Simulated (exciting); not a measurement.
Consider Li3BrO, space group Pm-3m.

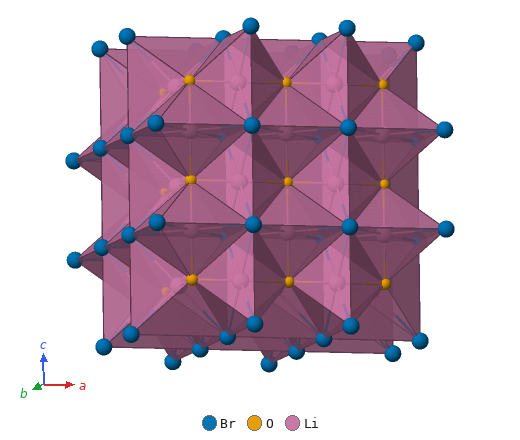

The structure (bromine blue, oxygen orange, lithium pink). 2×2×2 cells are drawn. Some periodic images of atoms are drawn too.

```
Br O Li
1.0
     4.05600    0.00000    0.00000
     0.00000    4.05600    0.00000
     0.00000    0.00000    4.05600
Br O Li
1 1 3
Direct
  0.50000 0.50000 0.50000
  0.00000 0.00000 0.00000
  0.00000 0.00000 0.50000
  0.00000 0.50000 0.00000
  0.50000 0.00000 0.00000
```

Absorber: atom 1, with 12 Li at 2.87 Å (cuboctahedral, site symmetry m-3m). Method: exciting, all-electron LAPW+lo, LDA, exchange and screened direct term (singlet BSE), 4×4×4 shifted k points, 25 conduction bands, |G+q| up to 3 bohr⁻¹, full RPA screening with nempty = 50, Lorentzian half width 1.26 eV.

**Question.** Predict the Br K near-edge structure at this level.

Bound core exciton? Undecided on this mesh: the first bright state (over 5 % of the brightest) lies at -0.20 eV from the Kohn–Sham onset and at -0.58 eV from the lowest bare transition of its own mesh; weaker or dark states reach down to -1.43 eV. Maxima (height): 1.5 eV (1.00) and 11.3 eV (0.22).

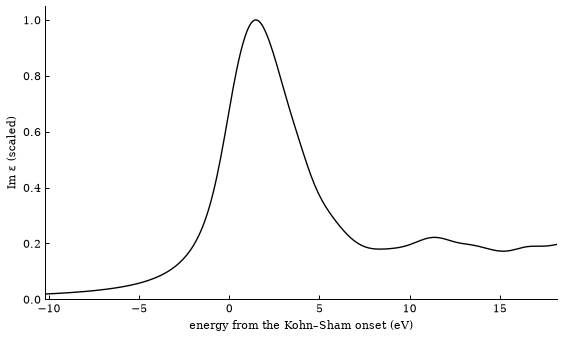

Energy from the Kohn–Sham onset, core level to the lowest empty state found on the meshes used; Im ε in relative units.

Binding energies aren't converged on 64 k points, and fine structure above the first lines is partly noise of the mesh. The kernel cutoff is low for a compact core orbital, so the effect of exchange is a lower bound. The zero comes from the unshifted 4×4×4 ground-state mesh; it is exact only where the band minimum lies on that mesh. The structure is a published determination, not relaxed.

Measured cost of this study's runs, whether or not they are used above (exciting, LDA, LAPW, Li3BrO, 5 atoms, k-mesh 4×4×4), all on 4 MPI ranks of Intel Xeon at 2.70GHz, shared host:

| run | empty bands | runs | wall time |
| --- | --- | --- | --- |
| SCF | – | 2 | 36 to 40 s each |
| core-level BSE | 25 | 1 | 20 min |

Each time is that of one step. Some steps read the files of earlier runs, which need not all be listed here.

[Banner, clock and machine lines of the logs are left out without a mark of their own.]

[Logs are printed without paths, hosts, clocks, repeated set-up lines and the standing remarks that a program may print on its own settings, such as how far it seeks lower states.]

[Hosts, paths, dates, database ids (printed as entryN), source tags and the programs' standing remarks are cut or masked in the printed files.]
